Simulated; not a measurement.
## MgB2 (P6/mmm): cost and accuracy of phonon frequencies

Wanted: the same phonon run on MgB2 (P6/mmm) at several levels of theory.

Main program and level: unnamed code; DFT PBEsol, scalar-relativistic, plane waves, PAW, in the first sound run; inputs show where later runs differ.

**Measured values to reproduce.**

“Effect of Al doping on the optical phonon spectrum in Mg(1-x)Al(x)B(2)” (2001, arxiv:cond-mat/0106356) reports for MgB2, hexagonal AlB2-type, by micro-Raman, 632.8 nm (undoped polycrystal, direct reaction of elements, 1-2 micron grains): Raman mode (E2g in-plane boron stretching (nu2), damped harmonic oscillator fit) 605 ± 10 cm⁻¹ [Peak frequency from a damped harmonic oscillator fit after modelling a large background …].

**1. The starting structure**

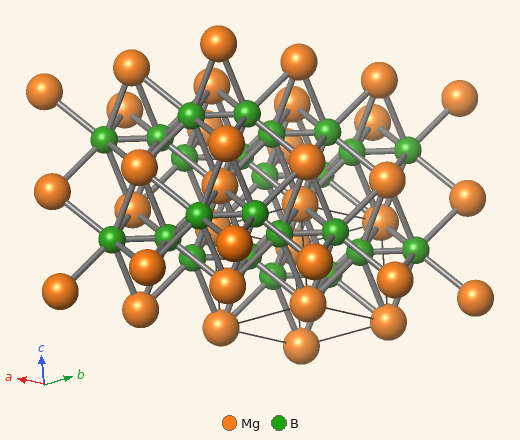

Start, viewed from a free direction; magnesium orange, boron green. 3×2×2 cells are drawn. Some periodic images of atoms are drawn too.

Structure file:

```cif
data_structure
_symmetry_space_group_name_H-M 'P 1'
_symmetry_Int_Tables_number 1
_cell_length_a 3.0850
_cell_length_b 3.0850
_cell_length_c 3.5230
_cell_angle_alpha 90.000
_cell_angle_beta 90.000
_cell_angle_gamma 120.000
_cell_volume 29.04
loop_
_atom_site_label
_atom_site_type_symbol
_atom_site_fract_x
_atom_site_fract_y
_atom_site_fract_z
_atom_site_occupancy
Mg1 Mg 0.00000 0.00000 0.00000 1
B2 B 0.33333 0.66667 0.50000 1
B3 B 0.66667 0.33333 0.50000 1
```

**2. Bringing the structure to rest**

Harmonic phonons are second derivatives at a point where the forces vanish, and they are wanted at zero stress, so atoms and cell are relaxed first.

Input file input.yaml:

```yaml
crystal:
  lattice:
    - [3.085, 0.0, 0.0]
    - [-1.5425, 2.6716883707, 0.0]
    - [0.0, 0.0, 3.523]
  atoms:
    - { symbol: Mg, position: [0.0, 0.0, 0.0] }
    - { symbol: B, position: [0.3333333333, 0.6666666667, 0.5] }
    - { symbol: B, position: [0.6666666667, 0.3333333333, 0.5] }
kpoints:
  mp_grid: { grid: [15, 15, 12] }
hamiltonian:
  xc: pbesol
scf:
  occupations: { method: gaussian, width: 0.1 }
output:
  forces: true
  stress: true
  eigenvalues: true
  write_density: true
  write_potential: true
  elf: true
  volumetric_format: npy
relax:
  adjacent_minimum: "off"
  f_tol: 0.005
  max_steps: 80
  cell: { stress_tol: 0.05 }
```

The run is started by

```bash
$ dft run input.yaml --threads 4 --pin off --max-ram 16384MiB --backend cpu --events-out ev --progress --plain --runs-dir out
```

Numbers of over 12 decimals in the logs are rounded to 6 here.

The program printed:

```text
Engine: dft, aarch64-unknown-linux-gnu
Pseudopotentials: kind: paw
Pseudopotential: Mg, paw, valence charge 10, recommended cutoff 420 eV (normal), Mg.paw
Pseudopotential: B, paw, valence charge 3, recommended cutoff 420 eV (normal), B.paw
Functional definition: PBEsol
  exchange = pbesol_x
  correlation = pbesol_c
Crystal: 3 atoms, lattice volume = 29.037 Å³
Basis set: ecut = 420 eV, 563 PW (Γ), exchange–correlation on 48×48×48 points (8 copies of the dense FFT grid, shifted against one another)
Bands: 12, of which v1, the nominal top of the filled ones, is band 8 counted from 1 (7 counted from 0)
Symmetry: 24 space group operations
Space group: P6/mmm (ITA 191), of the structure as read, at distance tolerance 3.1e-5 Å
k-points: 189 of 2700
Non-local potential: Mg, projectors of the file, l = 0: 3, l = 1: 2, l = 2: 1
Non-local potential: B, projectors of the file, l = 0: 2, l = 1: 2, l = 2: 1
PAW form: soft (Blöchl's): semilocal exchange-correlation on the pseudo side does not see the compensation charge
PAW frozen core: Mg, regenerated for the run's functional, and the local potential with it (the file was generated under x = pbe(κ = 0.804, μ = 0.219515), c = pbe(β = 0.066725))
PAW frozen core: B, regenerated for the run's functional, and the local potential with it (the file was generated under x = pbe(κ = 0.804, μ = 0.219515), c = pbe(β = 0.066725))
PAW one-centre angular grid: Mg, 110 points (default); XC on 64 Gauss nodes
PAW one-centre angular grid: B, 110 points (default); XC on 64 Gauss nodes
Initial density: superposition of atomic densities (neutral atoms: chi_scale 0, normalization atom), corrected by the library's trained network
Initial wavefunctions: pseudopotential atomic-orbital guess
Functional: x = pbesol(κ = 0.804, μ = 0.123457), c = pbesol(β = 0.046)
SCF iter   1: F=—  HF=-2217.786593 eV  |F-HF|=—  |Δ(HF+E_count)|=         —  Δρ=3.94e-3  dr2=6.02e-3  ethr=1.77e-3  ⟨swp⟩=5.0  Hψ=11982  notcnv=0
preconditioner: auto → none  [metal: Δε(μ)=0.020 eV  Ē_g=11.102 eV  σ=0.100 eV  W_gap=0.11  n_scr=8 (ndim 8)  ℏωp=19.5 eV  f_vac=0.000  D(μ)=0.90/eV (n_scr^D=8)  sad-step TF]
SCF iter   2: F=—  HF=-2217.785687 eV  |F-HF|=—  |Δ(HF+E_count)|=   9.06e-4  Δρ=2.24e-3  dr2=2.13e-3  ethr=3.76e-5  ⟨swp⟩=1.7  Hψ=4089  notcnv=0
SCF iter   3: F=—  HF=-2217.785023 eV  |F-HF|=—  |Δ(HF+E_count)|=   6.64e-4  Δρ=3.42e-4  dr2=3.09e-5  ethr=1.33e-5  ⟨swp⟩=2.5  Hψ=3295  notcnv=0
SCF iter   4: F=—  HF=-2217.785028 eV  |F-HF|=—  |Δ(HF+E_count)|=   5.22e-6  Δρ=8.44e-5  dr2=2.07e-6  ethr=1.93e-7  ⟨swp⟩=2.0  Hψ=3628  notcnv=0
SCF iter   5: F=—  HF=-2217.785027 eV  |F-HF|=—  |Δ(HF+E_count)|=   9.55e-7  Δρ=1.43e-5  dr2=1.16e-7  ethr=1.29e-8  ⟨swp⟩=2.6  Hψ=3901  notcnv=0
SCF iter   6: F=-2217.785027 eV  HF=-2217.785027 eV  |F-HF|=2.70e-9  |Δ(HF+E_count)|=   3.21e-8  Δρ=3.80e-6  dr2=2.07e-9  ethr=6.25e-10  ⟨swp⟩=7.7  Hψ=11760  notcnv=0
SCF 1 converged in 6 iterations: F = -2217.785027 eV  dr2 = 2.07e-9
  greatest PAW one-centre occupation: 1.000 electrons in one spin orbital (limit 2), on the Mg atom at site 0 (counted from 0), in its partial waves of l = 0
relax step   1: F+E_penalty+E_count = -2217.78502732 eV  Δ(F+E_penalty+E_count) = +0.000e0 eV  max|allowed force component| = 1.974e-16 eV/Å  Δτ_max = 0.0000 Å  P = -3.152 GPa  Ω = 29.037 Å³  (6 SCF iters, dr2 threshold 1.00e-7 eV, accepted)
Crystal: 3 atoms, lattice volume = 28.646 Å³
Initial density: handed on by an earlier stage of this run
Initial wavefunctions: those handed on with the density
iter 1 solved again at ethr=1.15e-5 eV; its pass at ethr=3.10e-3 eV (dr2=1.84e-3 eV) is discarded
SCF iter   1: F=—  HF=-2217.791461 eV  |F-HF|=—  |Δ(HF+E_count)|=         —  Δρ=1.87e-3  dr2=1.83e-3  ethr=1.15e-5  ⟨swp⟩=2.0  Hψ=13572  notcnv=0
preconditioner: auto → none  [metal: Δε(μ)=0.018 eV  Ē_g=11.236 eV  σ=0.100 eV  W_gap=0.10  n_scr=8 (ndim 8)  ℏωp=19.6 eV  f_vac=0.000  D(μ)=0.83/eV (n_scr^D=2)]
SCF iter   2: F=—  HF=-2217.790828 eV  |F-HF|=—  |Δ(HF+E_count)|=   6.33e-4  Δρ=2.62e-4  dr2=2.99e-5  ethr=1.14e-5  ⟨swp⟩=2.0  Hψ=2848  notcnv=0
SCF iter   3: F=—  HF=-2217.790834 eV  |F-HF|=—  |Δ(HF+E_count)|=   5.81e-6  Δρ=1.16e-4  dr2=2.76e-6  ethr=1.87e-7  ⟨swp⟩=2.2  Hψ=2966  notcnv=0
SCF iter   4: F=-2217.790832 eV  HF=-2217.790832 eV  |F-HF|=2.38e-8  |Δ(HF+E_count)|=   1.10e-6  Δρ=1.55e-5  dr2=3.29e-8  ethr=1.87e-9  ⟨swp⟩=9.5  Hψ=16345  notcnv=0
SCF 2 converged in 4 iterations: F = -2217.790832 eV  dr2 = 3.29e-8
  Residual-converged pass: ⟨swp⟩=1.0  Hψ=3025  notcnv=0  max |occ|·‖R‖ = 7.0e-9 eV (tolerance 1.0e-8 eV)  dr2=3.29e-8  dr2_onsite=8.70e-8  max |Δocc| = 5.7e-11
relax step   2: F+E_penalty+E_count = -2217.79083244 eV  Δ(F+E_penalty+E_count) = -5.805e-3 eV  max|allowed force component| = 1.480e-16 eV/Å  Δτ_max = 0.0000 Å  P = -1.069 GPa  Ω = 28.646 Å³  energy of the carried Pulay correction = +4.116e-4 eV  (4 SCF iters, dr2 threshold 3.00e-7 eV, accepted)
Crystal: 3 atoms, lattice volume = 28.449 Å³
iter 1 solved again at ethr=3.06e-6 eV; its pass at ethr=3.10e-3 eV (dr2=4.89e-4 eV) is discarded
SCF iter   1: F=—  HF=-2217.791865 eV  |F-HF|=—  |Δ(HF+E_count)|=         —  Δρ=9.72e-4  dr2=4.86e-4  ethr=3.06e-6  ⟨swp⟩=2.0  Hψ=13327  notcnv=0
preconditioner: auto → none  [metal: Δε(μ)=0.020 eV  Ē_g=11.283 eV  σ=0.100 eV  W_gap=0.11  n_scr=8 (ndim 8)  ℏωp=19.7 eV  f_vac=0.000  D(μ)=0.81/eV (n_scr^D=2)]
SCF iter   2: F=—  HF=-2217.791697 eV  |F-HF|=—  |Δ(HF+E_count)|=   1.68e-4  Δρ=1.40e-4  dr2=8.02e-6  ethr=3.04e-6  ⟨swp⟩=2.0  Hψ=2848  notcnv=0
SCF iter   3: F=—  HF=-2217.791710 eV  |F-HF|=—  |Δ(HF+E_count)|=   1.29e-5  Δρ=6.32e-5  dr2=7.83e-7  ethr=1.87e-9  ⟨swp⟩=10.1  Hψ=18101  notcnv=0
SCF iter   4: F=-2217.791710 eV  HF=-2217.791710 eV  |F-HF|=2.96e-9  |Δ(HF+E_count)|=   2.89e-7  Δρ=8.89e-6  dr2=1.07e-8  ethr=1.87e-9  ⟨swp⟩=8.6  Hψ=14944  notcnv=0
SCF 3 converged in 4 iterations: F = -2217.791710 eV  dr2 = 1.07e-8
relax step   3: F+E_penalty+E_count = -2217.79170987 eV  Δ(F+E_penalty+E_count) = -8.774e-4 eV  max|allowed force component| = 1.018e-16 eV/Å  Δτ_max = 0.0000 Å  P = +0.030 GPa  Ω = 28.449 Å³  energy of the carried Pulay correction = +6.206e-4 eV  (4 SCF iters, dr2 threshold 3.00e-7 eV, accepted)
Initial wavefunctions: pseudopotential atomic-orbital guess (no wavefunctions were taken with the density)
iter 1 solved again at ethr=3.76e-8 eV; its pass at ethr=3.10e-3 eV (dr2=6.02e-6 eV) is discarded
SCF iter   1: F=—  HF=-2217.791110 eV  |F-HF|=—  |Δ(HF+E_count)|=         —  Δρ=4.76e-5  dr2=7.75e-8  ethr=3.76e-8  ⟨swp⟩=3.5  Hψ=18752  notcnv=0
preconditioner: auto → none  [metal: Δε(μ)=0.010 eV  Ē_g=11.275 eV  σ=0.100 eV  W_gap=0.06  n_scr=8 (ndim 8)  ℏωp=19.7 eV  f_vac=0.000  D(μ)=0.82/eV (n_scr^D=2)]
SCF iter   2: F=—  HF=-2217.791126 eV  |F-HF|=—  |Δ(HF+E_count)|=   1.66e-5  Δρ=2.40e-5  dr2=1.95e-8  ethr=4.84e-10  ⟨swp⟩=2.4  Hψ=3599  notcnv=0
SCF iter   3: F=—  HF=-2217.791126 eV  |F-HF|=—  |Δ(HF+E_count)|=   4.66e-8  Δρ=2.11e-6  dr2=1.68e-9  ethr=1.22e-10  ⟨swp⟩=2.3  Hψ=3018  notcnv=0
SCF iter   4: F=-2217.791126 eV  HF=-2217.791126 eV  |F-HF|=5.00e-12  |Δ(HF+E_count)|=  4.39e-10  Δρ=3.16e-7  dr2=8.17e-12  ethr=1.00e-12  ⟨swp⟩=4.7  Hψ=10573  notcnv=0
SCF 4 converged in 4 iterations: F = -2217.791126 eV  dr2 = 8.17e-12
relax step   4: F+E_penalty+E_count = -2217.79112639 eV  Δ(F+E_penalty+E_count) = +5.835e-4 eV  max|allowed force component| = 9.252e-17 eV/Å  Δτ_max = 0.0000 Å  P = +0.007 GPa  Ω = 28.449 Å³  stress off target by 1.32e-2 GPa  SCF on the basis re-selected at this cell (its energy is not comparable with the rows above)  (4 SCF iters)
basis re-selected at this cell: Δ(F+E_penalty+E_count) = +5.835e-4 eV, ΔP = -0.023 GPa vs the last step (what re-selecting the basis moved, of the pressure what is left beyond the Pulay correction that the steps carried, after the strain that the cell walked since its last selection, with what the two solves' SCF thresholds leave and, on support functions, any second-order correction that the steps lacked; it is no m [...]
SCF converged after 4 iterations
Free energy (F): -2217.791126 eV
Harris-Foulkes:  -2217.791126 eV  (|F-HF|=5.00e-12)
Internal energy: -2217.787036 eV  (E = F + TS)
E sigma→0 (E₀):  -2217.789081 eV
Entropy (-TS):   -0.004090 eV (-1.363 meV/atom)
Fermi energy:    9.385657 eV
--- Per-component energies (eV) ---
  E_band       = -288.810583
  E_kinetic    = 174.573897
  E_local      = -1512.002844  (includes V_loc(G=0)·N_el)
  E_nonlocal   = 118.787077
  E_hartree    = 537.825197
  E_xc         = -93.894860
  E_vxc        = -115.068989  (∫ρ·V_xc dr)
  E_paw        = -431.443902  (= ΣΔE_a)
  E_vpaw       = -30.750116  (= ΣTr[D̂ρ^β])
  E_aug_tail   = -0.000012  (compensation charges beyond the density's cutoff)
  E_ewald      = -1011.719873
  E_core_change = 0.088284  (= ΣΔE_core)
  E_smearing   = -0.004090  (= −TS)
  E_closure    = -0.000000  (closes the sum)
  Σ components = -2217.791126   (vs F -2217.791126, Δ=0.00e0)
--- Forces (eV/Å), atoms counted from 1 ---
  atom   1  Mg    -0.00000000     0.00000000     0.00000000
  atom   2  B      0.00000000     0.00000000     0.00000000
  atom   3  B      0.00000000    -0.00000000     0.00000000
  max |Σ_I F_I| component: 3.70e-17 eV/Å
--- Stress (GPa, compression-positive) ---
        0.013153      -0.000000       0.000000
       -0.000000       0.013153       0.000000
        0.000000       0.000000      -0.004608
  P = ⅓ Tr σ = 0.0072 GPa (0.072 kbar)
--- Band table (eV; the first three rows and the last of 189) ---
  k-point 0: bands = [... 4 lower, -3.1324, 6.3978, 9.7927, 9.7927, 11.0266, 15.7785, 15.7785, 17.7510]
  k-point 1: bands = [... 4 lower, -3.0709, 5.9065, 9.8166, 9.8166, 11.6596, 15.7985, 15.7985, 17.7312]
  k-point 2: bands = [... 4 lower, -2.8913, 4.8817, 9.8824, 9.8824, 13.1077, 15.8539, 15.8539, 17.6782]
  k-point 188: bands = [... 4 lower, 3.0265, 3.0265, 4.1184, 7.3487, 7.3487, 13.0034, 21.1329, 21.5271]
--- Relaxed structure (3 steps of the walk, 3 accepted, 1 SCFs on fresh bases) ---
  F+E_penalty+E_count = -2217.79112639 eV   max|allowed force component| = 9.252e-17 eV/Å   (the final SCF, on the basis selected at the relaxed cell)
  cell:  # Å, volume = 28.4495 Å³
    - [3.061691, 0.0, 0.0]
    - [-1.530846, 2.651502, 0.0]
    - [0.0, 0.0, 3.504456]
  atoms:
    - { symbol: Mg, position: [0, 0, 0.0] }
    - { symbol: B, position: [0.333333, 0.666667, 0.500000] }
    - { symbol: B, position: [0.666667, 0.333333, 0.500000] }
```

Elapsed: 5 s, on 4 threads of Arm Neoverse V1, shared host; peak memory 0.37 GiB.

The steps of the relaxation:

```
step  energy less that of the first step (eV)  largest force component (eV/Å)  pressure (GPa)  volume (Å³)
   1                                   0.0000                          0.0000           -3.15        29.04
   2                                  -0.0058                          0.0000           -1.07        28.65
   3                                  -0.0067                          0.0000            0.03        28.45
  4*                                  -0.0061                          0.0000            0.01        28.45
```

Relaxation steps marked * repeat the geometry before them on a plane-wave basis chosen anew for their cell, so energy and pressure can jump there.

The run keeps the 24 symmetry operations that it works with, so distortions that break them were not tested.

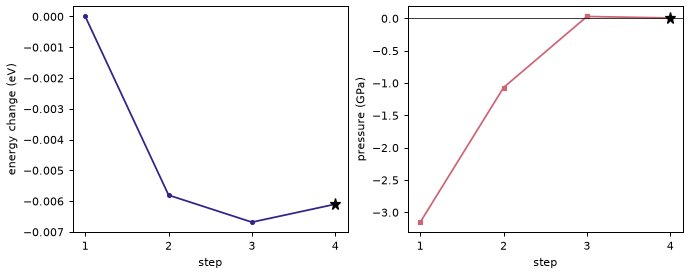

Energy and pressure along the relaxation. Stars mark steps on a basis chosen anew.

```
conventional cell, symmetrised  before  after  change
                         a (Å)   3.085  3.062  -0.8 %
                         b (Å)   3.085  3.062  -0.8 %
                         c (Å)   3.523  3.504  -0.5 %
              volume (Å³/atom)    9.68   9.48  -2.0 %
```

The relaxed structure:

```
Mg B
1.0
     3.06169    0.00000    0.00000
    -1.53085    2.65150    0.00000
     0.00000    0.00000    3.50446
Mg B
1 2
Direct
  0.00000 0.00000 0.00000
  0.33333 0.66667 0.50000
  0.66667 0.33333 0.50000
```

Numbers from this step:

```yaml
pressure: 0.007233 GPa
volume_per_atom: 9.483 Å³
gap_on_the_k_mesh: 0 eV
```

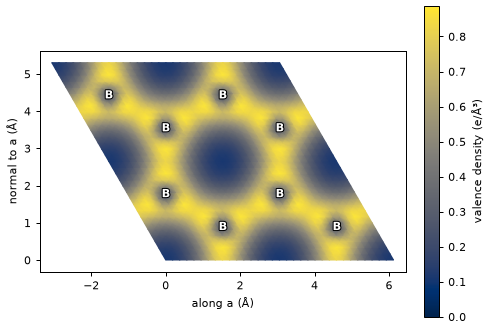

Valence density in the ab plane at fractional z = 0.500, with atoms of B within 0.2 Å of it. It is the smooth field of the valence electrons, not physical close to the nuclei.

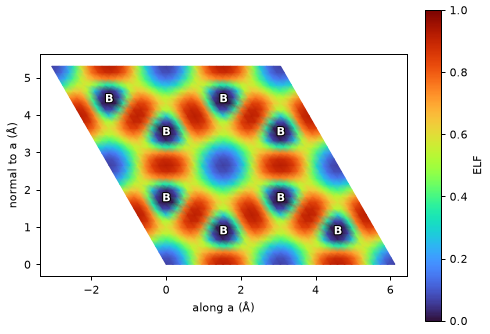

ELF in the ab plane at fractional z = 0.500, with atoms of B within 0.2 Å of it. It is the smooth field of the valence electrons, not physical close to the nuclei.

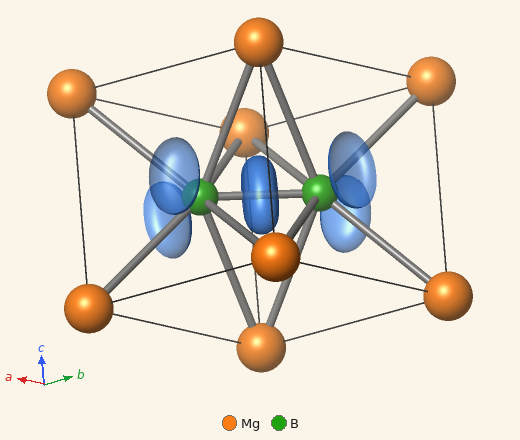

Surface of ELF = 0.83.

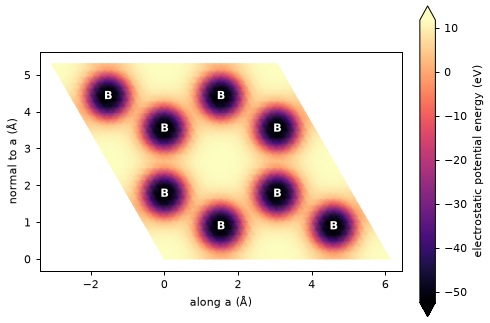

Electrostatic potential energy in the ab plane at fractional z = 0.500, with atoms of B within 0.2 Å of it. With pseudopotentials it is smooth inside the atoms' cores, unlike the true potential.

In this step the volume went from 9.68 to 9.48 Å³/atom.

**3. Tight relaxation**

Phonons need a cell at rest on their own settings, so the relaxation is repeated with tight tolerances on forces and stress, using the mesh and the filling of the phonon run that follows.

Input file input.yaml:

```yaml
crystal:
  lattice:
    - [3.0616910665, 0.0, 0.0]
    - [-1.5308455332, 2.6515022421, 0.0]
    - [0.0, 0.0, 3.5044561835]
  atoms:
    - { symbol: Mg, position: [0.0, 0.0, 0.0] }
    - { symbol: B, position: [0.3333333333, 0.6666666667, 0.5] }
    - { symbol: B, position: [0.6666666667, 0.3333333333, 0.5] }
kpoints:
  mp_grid: { grid: [15, 15, 12] }
hamiltonian:
  xc: pbesol
scf:
  occupations: { method: methfessel_paxton, width: 0.2 }
output:
  forces: true
  stress: true
  eigenvalues: true
relax:
  adjacent_minimum: "off"
  f_tol: 0.001
  max_steps: 60
  cell: { stress_tol: 0.01 }
```

The program printed:

```text
[...]
Crystal: 3 atoms, lattice volume = 28.449 Å³
Basis set: ecut = 420 eV, 563 PW (Γ), exchange–correlation on 48×48×48 points (8 copies of the dense FFT grid, shifted against one another)
Bands: 12, of which v1, the nominal top of the filled ones, is band 8 counted from 1 (7 counted from 0)
Symmetry: 24 space group operations
[...]
k-points: 189 of 2700
[...]
--- Relaxed structure (2 steps of the walk, 2 accepted, 1 SCFs on fresh bases) ---
[...]
cell:  # Å, volume = 28.4464 Å³
    - [3.062135, -2.887171732264783e-11, 0.0]
    - [-1.531067, 2.651887, 0.0]
    - [0.0, 0.0, 3.503070]
  atoms:
    - { symbol: Mg, position: [0, 0, 0.0] }
    - { symbol: B, position: [0.333333, 0.666667, 0.5] }
    - { symbol: B, position: [0.666667, 0.333333, 0.5] }
[key lines of the parts left out:]
SCF converged after 5 iterations
Free energy (F): -2217.789608 eV
Fermi energy:    9.384694 eV
P = ⅓ Tr σ = 0.0040 GPa (0.040 kbar)
```

Elapsed: 3.8 s, on 4 threads; peak memory 0.36 GiB; 12 s of CPU time.

Little changed from the start: no atom moved by 0.005 Å and no cell edge by 0.1 %.

Numbers from this step:

| Item | Value |
| --- | --- |
| pressure | 0.003956 GPa |
| volume per atom | 9.482 Å³ |

The forces vanish by symmetry and the pressure is 0.004 GPa, within the tolerances set. The cell now holds 9.48 Å³/atom.

(Part 1 of 3 ends here.)

[Logs are printed without paths, hosts, clocks, repeated set-up lines and the standing remarks that a program may print on its own settings, such as how far it seeks lower states.]

[Hosts, paths, dates, database ids (printed as entryN), source tags and the programs' standing remarks are cut or masked in the printed files.]
